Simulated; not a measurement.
# ZnS (F-43m): Te_S, q = −1, part 2 of 2

Wanted: the geometry of Te_S at charge −1 in ZnS (F-43m), and the states that it brings. We take a cell of 54 host atoms with 1 S taken out and 1 Te put in.

Plane-wave PAW DFT, r2SCAN; relaxation and single points of a defect supercell at fixed charge in a uniform background.

So far: Set-up; Relaxation, r2SCAN.

### 2. Relaxation, r2SCAN (continued)

Level of this step: plane-wave PAW DFT, r2SCAN; relaxation of all atoms of a defect supercell at fixed charge in a uniform background; PAW set soft_1.

The steps of the relaxation:

| step | energy less that of the first step (eV) | largest force component (eV/Å) |
| --- | --- | --- |
| 1 | 0.0000 | 2.2074 |
| 2 | -1.4050 | 0.5137 |
| 3 | -1.6110 | 0.0765 |
| 4 | -1.6061 | 0.0601 |
| 5 | -1.6149 | 0.0181 |

Relaxation step 4 was tried and not accepted.

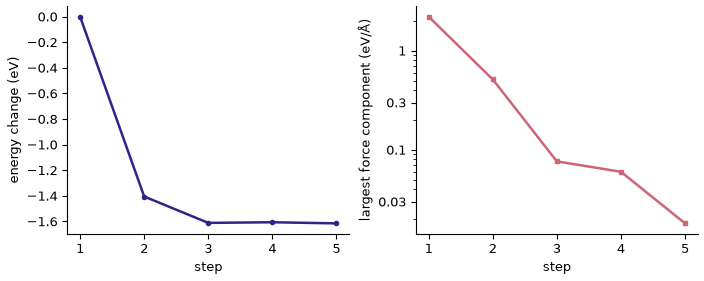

Energy and largest force along the relaxation.

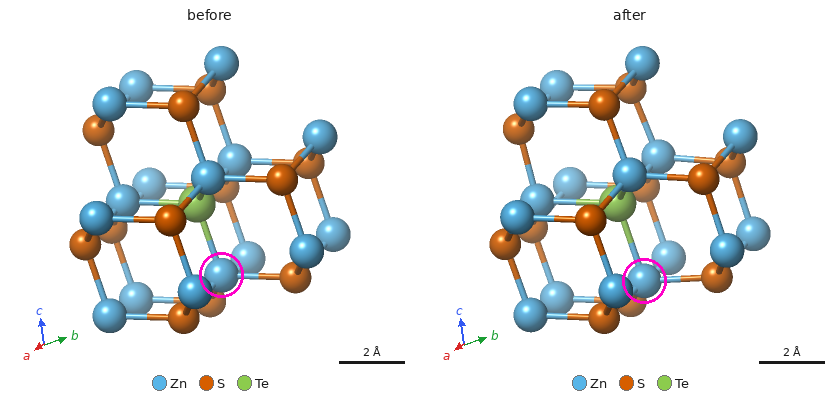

Before and after: the atoms that start within 5 Å of the centre. Zn33, which moves most, is ringed if it is among them.

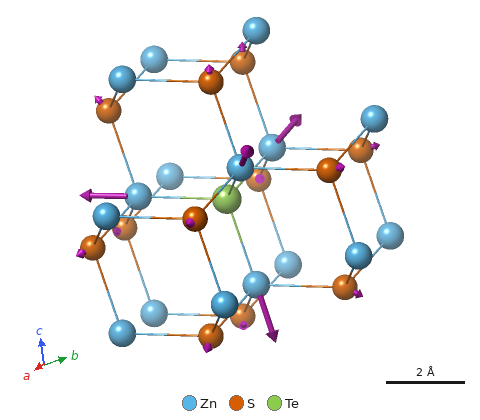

Displacements in the relaxation from the typed sites near the centre, exaggerated, the mean shift taken out; the longest in the cell stands for 0.22 Å.

The atoms that moved most (Å, from the sites as typed, ahead of the random displacement, the mean shift of all atoms taken out):

| atom | dx | dy | dz | length |
| --- | --- | --- | --- | --- |
| Zn33 | -0.129 | -0.128 | 0.121 | 0.218 |
| Zn29 | -0.126 | 0.120 | -0.124 | 0.214 |
| Zn17 | 0.117 | -0.123 | -0.127 | 0.212 |
| Zn35 | 0.119 | 0.122 | 0.123 | 0.210 |
| S22 | -0.031 | 0.034 | 0.011 | 0.047 |
| S26 | -0.030 | 0.011 | 0.033 | 0.046 |
| S14 | 0.009 | -0.029 | 0.034 | 0.046 |
| S28 | -0.009 | 0.032 | 0.031 | 0.045 |

The largest force component ends at 0.0181 eV/Å, within the tolerance of 0.02 eV/Å. The energy fell by 1.61 eV, counted from the randomly displaced start.

Neighbours of Te10 at the end:

| atom | distance (Å) |
| --- | --- |
| Zn35 | 2.543 |
| Zn17 | 2.549 |
| Zn29 | 2.549 |
| Zn33 | 2.550 |
| S4 | 3.852 |
| S26 | 3.853 |
| S16 | 3.854 |
| S52 | 3.854 |
| S28 | 3.854 |
| S14 | 3.854 |
| S8 | 3.855 |
| S12 | 3.856 |
| S22 | 3.856 |
| S46 | 3.857 |
| S6 | 3.857 |
| S48 | 3.858 |

### 3. Single point

Defect states can disperse in a cell of this size, so the energy is taken again at a 2×2×2 shifted mesh, on the relaxed structure. This run also reports how far each state near the gap is spread, and the spin density at the nuclei.

The sampling is now a 2×2×2 shifted mesh.

File qm1_M1.point/input.yaml:

```yaml
crystal:
  checkpoint: "../qm1_M1.relax.run"
  host: checkpoint
total_charge: -1
basis:
  ecutwfc: 500
  xc_grid: 2
hamiltonian:
  xc: r2scan
  pseudopotentials: { kind: paw, paw: { folder: soft_1 } }
kpoints:
  mp_grid: { grid: [2, 2, 2], shift: [0.5, 0.5, 0.5] }
magnetization:
  spin_polarized: true
  initial_magnetization: 1
  spin_locking: { lock_magnetization: hard }
scf:
  occupations: { method: fermi_dirac, width: 0.01 }
  max_iter: 60
output:
  forces: true
  eigenvalues: true
  charged_corrections:
    epsilon: 6.09
    static_epsilon: 9.21
    defect_position: [0.25, 0.583333, 0.583333]
  eigenstates: { localisation: true }
  populations: true
  efg: {}
  band_densities: [{ bands: [v1, v1] }, { bands: [c1, c1] }]
  write_density: true
  write_potential: true
  volumetric_format: npy
  elf: true
checkpoint:
  read: "../qm1_M1.relax.run"
  write: "../qm1_M1.point.run"
  compress: false
  write_wavefunctions: false
  write_every: 100000
```

Launch:

```console
> dft run input.yaml --threads 8 --pin off --max-ram 15073MiB --backend cpu --events-out ev --progress --plain --runs-dir out
```

Numbers of over 12 decimals in the logs are rounded to 6 here.

The program printed:

```text
[...]
crystal.checkpoint: the structure is that of <dir>, a `relax` run, at its step 5: its result, under r2scan at a charge of -1 e; 54 atoms read, 0 with a starting moment; crystal.structure_sha256 for this input is
Te: output.efg is read without spin–orbit coupling, which moves field gradients at and beside such atoms by some per cent and up to a factor of two; PAW files take it under magnetization.noncollinear and magnetization.spin_orbit
[...]
Crystal: 54 atoms, lattice volume = 1057.178 Å³
Basis set: ecut = 500 eV, 26813 PW (Γ), exchange–correlation on 180×180×180 points (8 copies of the dense FFT grid, shifted against one another)
Bands: 303, of which v1, the nominal top of the filled ones, is band 249 counted from 1 (248 counted from 0)
Symmetry: 1 space group operations
[...]
k-points: 4 of 8 (time reversal used)
[...]
Stability of the state it starts from, as read at its close in the collinear treatment: not read, because the mixer in use, unlike msr1, does not test its closes by its own steps (another_mixer); its run was given moments
Starting moments: Σ|m| = 1 μB on 54 of 54 sites; this step starts from the density that it was given
[...]
SCF iter  12: F=-120381.421850 eV  HF=-120381.421850 eV  |F-HF|=6.97e-9  |Δ(HF+E_count)|=   1.27e-9  Δρ=7.41e-7 (↑6.96e-7 ↓7.41e-7)  dr2=1.48e-8  dr2_τ=4.36e-11  dr2_m=1.05e-10  M=1.000 μB ∫|m|=1.018 μB  ethr=5.00e-12  ⟨swp⟩=7.5  Hψ=14308  notcnv=0
SCF 1 converged in 12 iterations: F = -120381.421850 eV  dr2 = 1.48e-8
[...]
this state was not tested for a lower state beside it, because the mixer in use, unlike msr1, does not test its closes by its own steps (another_mixer; see scf.mixing.algorithm and scf.lower_state_search)
SCF converged after 12 iterations
Magnetization: 1.0000 μB (249.0000 up, 248.0000 down)
Absolute magnetization: 1.0282 μB (∫|ρ↑−ρ↓|, with the PAW one-centre terms)
[...]
Per-site moments (μB) at R_I (Å): [(0.00707715, 0.959668), (0.00876341, 0.958675), (0.00667307, 0.958000), [... 51 left out ...]
Free energy (F): -120381.421850 eV
[...]
Internal energy: -120381.416292 eV  (E = F + TS)
E sigma→0 (E₀):  -120381.419071 eV
Entropy (-TS):   -0.005558 eV (-0.103 meV/atom)
Fermi energy:    9.284222 (↑ 9.614017, ↓ 7.457999) eV
[...]
--- Forces (eV/Å), atoms counted from 1 ---
  atom   1  Zn     0.01796053     0.05292441     0.05041616
  atom   2  S     -0.05020238    -0.02012754    -0.01708355
  [... 1 atom left out ...]
  atom   4  S     -0.03189247    -0.03761191    -0.03162562
  [... 5 atoms left out ...]
  atom  10  Te    -0.02426734    -0.02328102    -0.02577968
  [... 5 atoms left out ...]
  atom  16  S     -0.03693724    -0.06364537    -0.03055569
  atom  17  Zn     0.05098803     0.01587019     0.02227534
  [... 11 atoms left out ...]
  atom  29  Zn     0.01883911     0.04779740     0.02071109
  [... 3 atoms left out ...]
  atom  33  Zn     0.02236952     0.02379749     0.04663092
  [... 1 atom left out ...]
  atom  35  Zn     0.03859600     0.02611861     0.02816575
  [... 10 atoms left out ...]
  atom  46  S     -0.03809145    -0.02394866    -0.02681011
  [... 1 atom left out ...]
  atom  48  S     -0.04277083    -0.02501791    -0.02752729
  [... 3 atoms left out ...]
  atom  52  S     -0.04337675    -0.02638670    -0.02173180
  [... 2 atoms left out ...]
  max |Σ_I F_I| component: 5.01e-4 eV/Å
--- PAW observables at the nuclei: V_zz in 10²¹ V/m², potentials from the cell's mean, atoms counted from 1 ---
  [... 6 lines on atoms farther from the defect left out ...]
  atom   4  S  V_zz =    -1.573291   η = 0.6240   by run symmetry: allowed
            electrostatic potential = -1633.011329 V   contact ρ = 19866.182310 e/Å³   contact ρ_s (e/Å³): all electrons +0.683291, valence +0.670722
  [... 10 lines on atoms farther from the defect left out ...]
  atom  10  Te V_zz =    +0.290197   η = 0.0778   by run symmetry: allowed
[...]
atom  16  S  V_zz =    -1.604582   η = 0.6300   by run symmetry: allowed
[...]
atom  17  Zn V_zz =    +0.907555   η = 0.4874   by run symmetry: allowed
[...]
atom  29  Zn V_zz =    +0.911976   η = 0.4299   by run symmetry: allowed
[...]
atom  33  Zn V_zz =    +0.965721   η = 0.4551   by run symmetry: allowed
[...]
atom  35  Zn V_zz =    +0.818816   η = 0.1245   by run symmetry: allowed
[...]
atom  46  S  V_zz =    -1.567490   η = 0.6205   by run symmetry: allowed
[...]
atom  48  S  V_zz =    -1.740660   η = 0.5165   by run symmetry: allowed
[...]
atom  52  S  V_zz =    -1.754482   η = 0.5148   by run symmetry: allowed
[...]
--- Charged-cell corrections in eV (Makov–Payne, q = -1.000 e, ε = 6.090 of the electrons, 9.210 with the ions) ---
[...]
E_corr1          = +0.335193  (monopole, q²α_M/2εL)
  F Makov-Payne    = n/a  (the rows are of the electrons' constant alone; dft place-levels tells what screens the charge)
[...]
--- Band table (eV; the first three rows and the last of 8) ---
[...]
[... further k-points left out ...]
--- Löwdin populations: 54 sites ---
  site symbol       q [e]    m [muB]
     0     Zn     10.6892     0.0146
     1      S      7.1423     0.0072
  [... 1 atom left out ...]
     3      S      7.1382     0.0053
  [... 5 atoms left out ...]
     9     Te     17.0498     0.0044
  [... 5 atoms left out ...]
    15      S      7.1394     0.0070
    16     Zn     10.7056     0.0103
  [... 11 atoms left out ...]
    28     Zn     10.7056     0.0105
  [... 3 atoms left out ...]
    32     Zn     10.7057     0.0106
  [... 1 atom left out ...]
    34     Zn     10.7136     0.0197
  [... 10 atoms left out ...]
    45      S      7.1383     0.0053
  [... 1 atom left out ...]
    47      S      7.1395     0.0056
  [... 3 atoms left out ...]
    51      S      7.1396     0.0056
  [... 2 atoms left out ...]
  spilling = 0.011428 (of n_electrons = 497.000000)
--- Band densities, each state counted as filled ---
  window                                       electrons  max residual (eV)  cut levels
  bands: [v1, v1]                    1.000000 + 1.000000             2.2e-4           0
  bands: [c1, c1]                    1.000000 + 1.000000             3.1e-4           0
```

Elapsed: 5.1 min, on 8 threads of Arm Neoverse V1, shared host; peak memory 13 GiB; 35 min of CPU time.

In the SCF lines HF is the Harris–Foulkes energy and dr2 the Hartree energy of the density residual, in eV; the loop may stop once dr2 is under the threshold and the program's other checks hold. Hψ counts applications of the Hamiltonian.

Under r2SCAN at a 2×2×2 shifted mesh the largest force component on this structure is 0.06 eV/Å.

States next to the filling edge at the first k-point, on the run's own zero (eigenstates.tsv). The participation number counts the atoms that a state is spread over, of 54; bands count from 0.

| spin | band | energy (eV) | occupation | participation | largest share on | share |
| --- | --- | --- | --- | --- | --- | --- |
| down | 242 | 5.193 | 1.00 | 36.3 | S38 | 0.05 |
| down | 243 | 5.469 | 1.00 | 31.4 | Te10 | 0.09 |
| down | 244 | 5.470 | 1.00 | 31.4 | Te10 | 0.09 |
| down | 245 | 5.545 | 1.00 | 9.1 | Te10 | 0.28 |
| down | 246 | 5.945 | 1.00 | 14.2 | Te10 | 0.20 |
| down | 247 | 5.946 | 1.00 | 14.2 | Te10 | 0.20 |
| down | 248 | 8.964 | 0.00 | 51.9 | Zn43 | 0.02 |
| down | 249 | 9.652 | 0.00 | 50.2 | Zn35 | 0.03 |
| down | 250 | 9.808 | 0.00 | 47.2 | Zn3 | 0.04 |
| down | 251 | 9.938 | 0.00 | 49.7 | Zn35 | 0.05 |
| down | 252 | 9.956 | 0.00 | 47.7 | Zn19 | 0.03 |
| up | 244 | 5.462 | 1.00 | 31.4 | Te10 | 0.09 |
| up | 245 | 5.529 | 1.00 | 9.1 | Te10 | 0.28 |
| up | 246 | 5.936 | 1.00 | 14.3 | Te10 | 0.20 |
| up | 247 | 5.937 | 1.00 | 14.3 | Te10 | 0.20 |
| up | 248 | 8.910 | 1.00 | 52.0 | Zn43 | 0.02 |
| up | 249 | 9.598 | 0.84 | 49.5 | Zn35 | 0.03 |
| up | 250 | 9.749 | 0.00 | 46.5 | Zn45 | 0.04 |
| up | 251 | 9.894 | 0.00 | 49.3 | Zn35 | 0.05 |
| up | 252 | 9.913 | 0.00 | 47.4 | Zn33 | 0.03 |
| up | 253 | 9.916 | 0.00 | 47.3 | Zn17 | 0.04 |
| up | 254 | 10.013 | 0.00 | 44.2 | Zn47 | 0.04 |

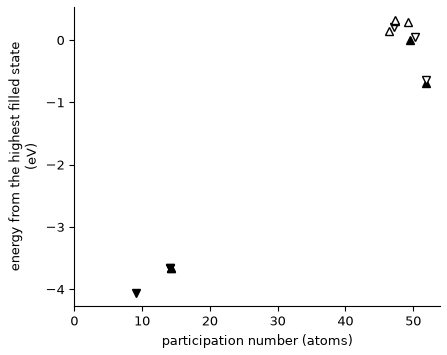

States next to the filling edge at the first k-point: energy against spread. Filled marks are occupied, open marks empty; triangles up and down are the spins.

Valence electrons by atom (Löwdin), nearest atoms first, with the excess over far atoms of the same element, which can also hold differences between inequivalent host sites (the log counts sites from 0):

| atom | distance from the centre (Å) | electrons | excess |
| --- | --- | --- | --- |
| Te10 | 0.01 | 17.050 | - |
| Zn17 | 2.54 | 10.706 | 0.019 |
| Zn35 | 2.55 | 10.714 | 0.027 |
| Zn29 | 2.55 | 10.706 | 0.019 |
| Zn33 | 2.55 | 10.706 | 0.020 |
| S52 | 3.85 | 7.140 | -0.002 |
| S48 | 3.85 | 7.139 | -0.002 |
| S46 | 3.85 | 7.138 | -0.003 |

The atoms' spheres hold 0.36 of the 1 μB, none over 0.01 μB.

Isotropic hyperfine couplings from the contact spin densities (Fermi contact term with core polarisation, no dipolar part), the largest:

| atom | isotope | distance from the centre (Å) | contact spin density (e/Å³) | A (MHz) |
| --- | --- | --- | --- | --- |
| Te10 | 125Te | 0.01 | 0.292 | -61.5 |
| Zn35 | 67Zn | 2.55 | 1.10 | 45.6 |
| Zn43 | 67Zn | 7.00 | 0.999 | 41.5 |
| Zn1 | 67Zn | 7.00 | 0.998 | 41.5 |
| Zn39 | 67Zn | 7.00 | 0.997 | 41.4 |
| Zn15 | 67Zn | 4.48 | 0.970 | 40.3 |
| Zn27 | 67Zn | 4.48 | 0.969 | 40.2 |
| S30 | 33S | 6.60 | 0.786 | 40.0 |
| S18 | 33S | 6.60 | 0.786 | 40.0 |
| Zn11 | 67Zn | 4.48 | 0.962 | 40.0 |

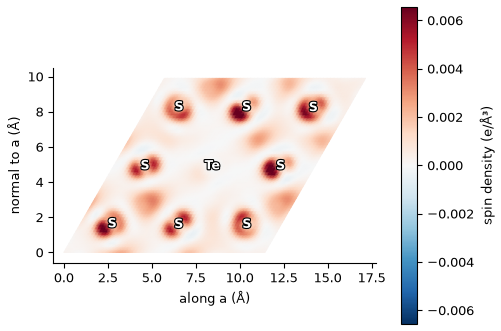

Spin density in the ac plane at fractional y = 0.583, through the centre, with atoms of S and Te within 0.45 Å of it.

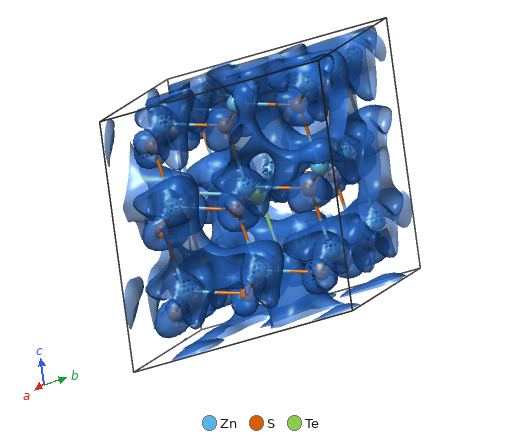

Surfaces of spin density = ±0.0015 e/Å³, which hold about 50 % of the integral of its size. The two colours are the two signs.

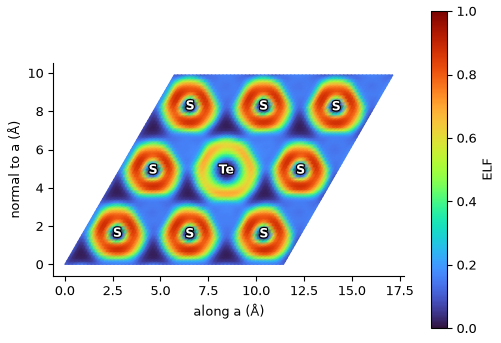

ELF in the ac plane at fractional y = 0.583, through the centre, with atoms of S and Te within 0.45 Å of it. It is the smooth field of the valence electrons, not physical close to the nuclei.

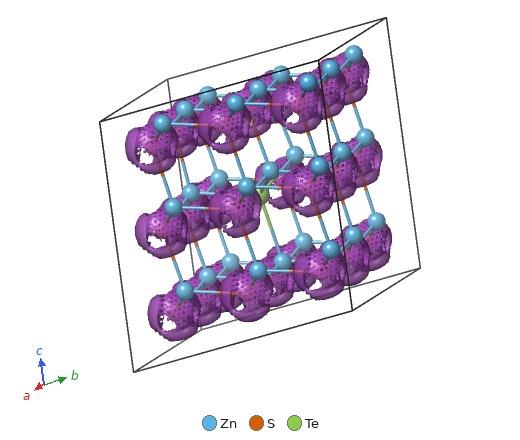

Surface of ELF = 0.82.

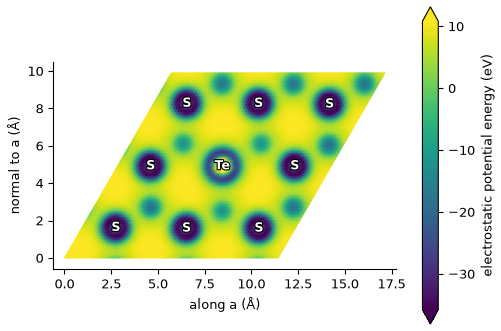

Electrostatic potential energy in the ac plane at fractional y = 0.583, through the centre, with atoms of S and Te within 0.45 Å of it. With pseudopotentials it is smooth inside the atoms' cores, unlike the true potential.

From the caveats of place-levels on the r2SCAN run of this state at a 2×2×2 shifted mesh, each cut to its opening words:

- charge −1 (1 μB): it parts from the run at its places by a charge that spreads by about 4.3 Å along one vector (1.6 Å or more is wide), by its potential at epsilon 6.09, taken [...]
- charge −1 (1 μB): a band-filling correction moves a carrier to the host's band edge, which changes its energy by -1.095 eV
- charge −1 (1 μB): its moments are held at its close (magnetization.spin_locking), by a field of 0.325 eV a Bohr magneton, and its energy and levels are of the state that this [...]
- charge −1 (1 μB): flagged: stability check not made

### 4. Outcome

```
charge                                                                 : −1
total moment                                                           : 1.00 μB, locked in the input
energy gained in the first finished relaxation of this state as set up : 1.61 eV, from the randomly displaced start
largest displacement from the ideal sites                              : 0.22 Å
neighbours of Te10                                                     : Zn 2.54, Zn 2.55, Zn 2.55, Zn 2.55, S 3.85, S 3.85, S 3.85, S 3.85, S 3.85, S 3.85, S 3.85, S 3.86, S 3.86, S 3.86 Å
move of Te10 off its site                                              : 0.00 Å
states at the filling edge                                             : filled in part
```

**Reading.** At charge −1 the cell relaxes by 1.61 eV from its start (a figure that depends in part on that start) in its first finished relaxation; after the last one (r2SCAN) atoms stand up to 0.22 Å from the ideal sites. place-levels (r2SCAN) holds charge −1 at 1 μB, and puts (0/−1) at 2.71 eV (with band filling) above the valence top, with a gap of 2.70 eV. The energy fell by 1.615 eV from the randomly displaced start; against the sites as typed, Zn33 ends farthest off, by 0.22 Å, once the mean shift is taken out. Against a neutral run at the same places, place-levels reads the difference in charge as wide (4.34 Å where it is widest against the cell, wide from 1.62 Å); the carrier so read can be that of either run. Under r2SCAN at a 2×2×2 shifted mesh, some levels at the filling edge are filled in part, under a smearing of 0.01 eV. Under r2SCAN at a 2×2×2 shifted mesh, the place-levels run that reads this state adds a band-filling term of -1.10 eV, which it does where it finds carriers beyond a band edge of the host. Under r2SCAN the spin or a carrier reads as spread out; as far as it is, those hyperfine couplings shrink as the cell grows and aren't those of a centre alone. What this leaves open: r2SCAN makes the gap too small and tends to spread out bound carriers; spin–orbit coupling, which can matter with heavy atoms, is left out.

[Logs are printed without paths, hosts, clocks, repeated set-up lines and the standing remarks that a program may print on its own settings, such as how far it seeks lower states.]

[Hosts, paths, dates, database ids (printed as entryN), source tags and the programs' standing remarks are cut or masked in the printed files.]

[A defect's name tells the site on which it was built; relaxed atoms can leave that site.]

[For some hosts the program warned that the k-mesh of the response run may be too coarse for force constants and the static dielectric constant; such warnings are not shown here.]
